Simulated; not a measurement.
# Geometry relaxation, with input and output: SiH4

The run: geometry relaxation of SiH4. Method and program: RKS PBE0-D4/def2-TZVP.

Figures and captions count atoms from 1; the log counts them from 0 in places.

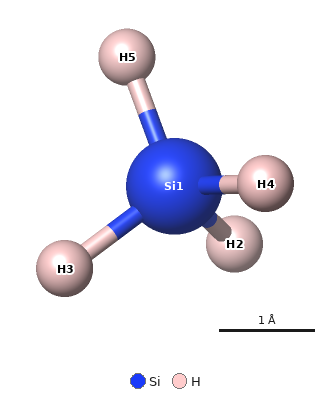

*The input geometry (ball-and-stick view, seen at a tilt; atoms are numbered from 1 in the order of the input).*

Bond lengths as drawn: H–Si 1.48 to 1.49 Å.

Summary:

```csv
quantity,value
outcome,converged
total energy,−7939.1200 eV
mean-field energy,−7939.0854 eV
dispersion energy,−0.0346 eV
SCF solution under orbital rotations,stable
largest force (length of the vector) at the end,0.001 eV/Å
dipole moment,0.00 D
hardware,"8 threads of Arm Neoverse V1, 23 GiB of memory available, shared host"
wall time,0.8 s (CPU time 3.9 s)
peak memory,0.53 GiB
```

Input file:
```yaml
crystal:
  periodic: [false, false, false]
  atoms:
    - {symbol: Si, position_ang: [2.093178, -0.227935, 0.391074]}
    - {symbol: H, position_ang: [1.016561, 0.036108, -0.601782]}
    - {symbol: H, position_ang: [3.380352, -0.258685, -0.359141]}
    - {symbol: H, position_ang: [2.148648, 0.860165, 1.394989]}
    - {symbol: H, position_ang: [1.884721, -1.543903, 1.039430]}
basis:
  gaussian: {orbitals: def2-TZVP}
hamiltonian: {xc: pbe0, dispersion: d4}
relax: {f_tol: 0.005, max_steps: 200}
```

Launch command:
```bash
dft run in.yaml --threads 8 --pin off --events-out ev --progress --plain --max-ram 19148MiB
```

What the program printed:
```
Functional definition: PBE0
  name "PBE0"
  cite "Adamo & Barone, J. Chem. Phys. 110, 6158 (1999) doi:10.1063/1.478522"
  cite "Perdew, Burke & Ernzerhof, Phys. Rev. Lett. 77, 3865 (1996) doi:10.1103/PhysRevLett.77.3865"
  parent pbe
  parameter a = 0.25
  parameter kappa = 0.804
  parameter beta = 0.06672455060314922
  exchange = (1 - a)*pbe_x(kappa = kappa, mu = beta*pi^2/3) + a*exact_x
  correlation = pbe_c(beta = beta)
444 factors; their error is unknown
mean field evaluation 1: about -7938.7824 eV, gradient 8.5e0 eV
mean field evaluation 2: about -7939.0017 eV, gradient 3.9e0 eV
mean field evaluation 4: about -7939.0464 eV, gradient 8.0e-2 eV
mean field evaluation 8: about -7939.0798 eV, gradient 9.3e-4 eV
mean field -7939.07978018 eV, -291.7558006200 hartree, gradient 1.6e-5 eV, S^2 0.000000; 0 other end points of the search recorded, 0 dependent functions left out
the calculation of the forces begins
reference -7939.07980688 eV, -291.7558016013 hartree; 9, 9 occupied and 52, 52 virtual orbitals, 444 factors
relax step   1: F+E_penalty+E_count = -7939.11436348 eV  Δ(F+E_penalty+E_count) = +0.000e0 eV  max|allowed force component| = 3.443e-1 eV/Å  Δτ_max = 0.0000 Å  (18 SCF iters, accepted)
these checks for a lower state are left out or cut short: starts, cluster_reference, orbital_swaps, neighbouring_geometries, increment
444 factors; their error is unknown
mean field evaluation 16: about -7939.0850 eV, gradient 3.0e-5 eV
mean field -7939.08499417 eV, -291.7559922305 hartree, gradient 3.0e-5 eV, S^2 0.000000; 0 other end points of the search recorded, 0 dependent functions left out
the calculation of the forces begins
reference -7939.08502085 eV, -291.7559932112 hartree; 9, 9 occupied and 52, 52 virtual orbitals, 444 factors
relax step   2: F+E_penalty+E_count = -7939.11957662 eV  Δ(F+E_penalty+E_count) = -5.213e-3 eV  max|allowed force component| = 5.295e-2 eV/Å  Δτ_max = 0.0267 Å  (19 SCF iters, accepted)
these checks for a lower state are left out or cut short: starts, cluster_reference, orbital_swaps, neighbouring_geometries, increment
444 factors; their error is unknown
mean field -7939.08537412 eV, -291.7560061937 hartree, gradient 2.9e-5 eV, S^2 0.000000; 0 other end points of the search recorded, 0 dependent functions left out
the calculation of the forces begins
reference -7939.08540081 eV, -291.7560071745 hartree; 9, 9 occupied and 52, 52 virtual orbitals, 444 factors
relax step   3: F+E_penalty+E_count = -7939.11995440 eV  Δ(F+E_penalty+E_count) = -3.778e-4 eV  max|allowed force component| = 1.238e-2 eV/Å  Δτ_max = 0.0077 Å  (20 SCF iters, accepted)
these checks for a lower state are left out or cut short: starts, cluster_reference, orbital_swaps, neighbouring_geometries, increment
444 factors; their error is unknown
mean field -7939.08539418 eV, -291.7560069309 hartree, gradient 3.7e-5 eV, S^2 0.000000; 0 other end points of the search recorded, 0 dependent functions left out
the calculation of the forces begins
reference -7939.08542088 eV, -291.7560079118 hartree; 9, 9 occupied and 52, 52 virtual orbitals, 444 factors
relax step   4: F+E_penalty+E_count = -7939.11997556 eV  Δ(F+E_penalty+E_count) = -2.117e-5 eV  max|allowed force component| = 6.682e-4 eV/Å  Δτ_max = 0.0008 Å  (14 SCF iters, accepted)
444 factors; their error is unknown
mean field evaluation 32: about -7939.0854 eV, gradient 1.2e-1 eV
```

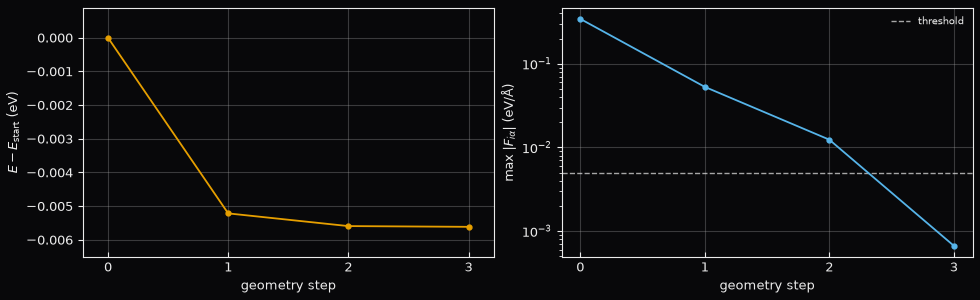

*Progress of the relaxation, step by step (the first geometry is step 0 here and step 1 in the log).*

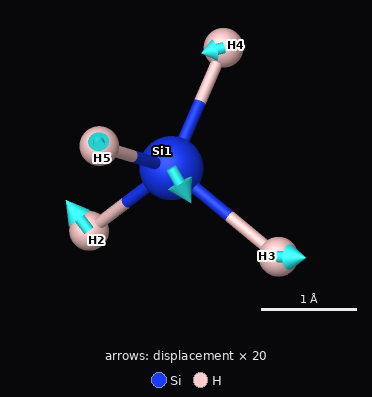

*The starting structure with the displacements as teal arrows, magnified 20 times (ball-and-stick view, seen at a tilt). The two geometries are laid on each other by the best rigid fit.*

The largest move after the best rigid fit is that of Si1, 0.022 Å. Largest moves by element: Si 0.022 Å, H 0.021 Å. Among the angles that change: H2–Si1–H3 107.0° → 109.5°. After 3 geometry steps the energy has fallen by 0.006 eV. Largest force component: 0.34 eV/Å at the start, 0.00067 eV/Å at the end. (Atoms are counted from 1 in the order of the input.)

```
mean field -7939.08539418 eV, -291.7560069309 hartree, gradient 3.7e-5 eV, S^2 0.000000; 1 other end points of the search recorded, 0 dependent functions left out
the calculation of the forces begins
reference -7939.08542088 eV, -291.7560079118 hartree; 9, 9 occupied and 52, 52 virtual orbitals, 444 factors
Total energy: -7939.12000225 eV, -291.7572787540 hartree
Atom 0 at     2.104698    -0.226851     0.372915 Å, force     0.000031     0.000053    -0.000465 eV/Å
Atom 1 at     1.002655     0.035781    -0.586731 Å, force    -0.000177     0.000063    -0.000293 eV/Å
Atom 2 at     3.397874    -0.261039    -0.355737 Å, force     0.000173     0.000006    -0.000167 eV/Å
Atom 3 at     2.139876     0.851171     1.393186 Å, force     0.000052     0.000546     0.000556 eV/Å
Atom 4 at     1.878357    -1.533312     1.040937 Å, force    -0.000080    -0.000668     0.000369 eV/Å
Dipole moment:     0.000005    -0.000001     0.000003 e Å
```

Trajectory as extended XYZ (Å, eV, eV/Å), 4 frames, from step=1 to step=4:
```
5
Properties=species:S:1:pos:R:3:forces:R:3 step=1 energy=-7939.11436
Si    2.0932   -0.2279    0.3911    0.1752   0.0245  -0.3443
H     1.0166    0.0361   -0.6018   -0.0389  -0.0120   0.1237
H     3.3804   -0.2587   -0.3591   -0.0300  -0.0090   0.0903
H     2.1486    0.8602    1.3950   -0.0533   0.0014   0.0659
H     1.8847   -1.5439    1.0394   -0.0530  -0.0049   0.0644
5
Properties=species:S:1:pos:R:3:forces:R:3 step=2 energy=-7939.11958
Si    2.1071   -0.2267    0.3702   -0.0157   0.0039  -0.0205
H     0.9972    0.0360   -0.5834    0.0457  -0.0054   0.0006
H     3.4049   -0.2618   -0.3555   -0.0530   0.0038   0.0120
H     2.1375    0.8484    1.3923    0.0139   0.0214   0.0079
H     1.8767   -1.5300    1.0410    0.0090  -0.0237  -0.0001
5
Properties=species:S:1:pos:R:3:forces:R:3 step=3 energy=-7939.11995
Si    2.1047   -0.2268    0.3728   -0.0001  -0.0001   0.0011
H     1.0031    0.0357   -0.5862   -0.0103   0.0025  -0.0096
H     3.3973   -0.2610   -0.3554    0.0118  -0.0003  -0.0071
H     2.1398    0.8506    1.3927    0.0005   0.0102   0.0095
H     1.8785   -1.5326    1.0406   -0.0020  -0.0124   0.0061
5
Properties=species:S:1:pos:R:3:forces:R:3 step=4 energy=-7939.11998
Si    2.1047   -0.2269    0.3729    0.0000   0.0001  -0.0005
H     1.0027    0.0358   -0.5867   -0.0002   0.0001  -0.0003
H     3.3979   -0.2610   -0.3557    0.0002   0.0000  -0.0002
H     2.1399    0.8512    1.3932    0.0001   0.0005   0.0006
H     1.8784   -1.5333    1.0409   -0.0001  -0.0007   0.0004
```

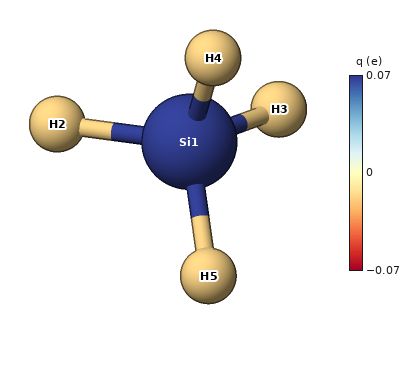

*Mulliken charges, as the colour of each atom (ball-and-stick view, seen at a tilt; atoms are numbered from 1 in the order of the input; Mulliken charges depend strongly on the basis).*

By element: Si +0.07 and H −0.02 e.
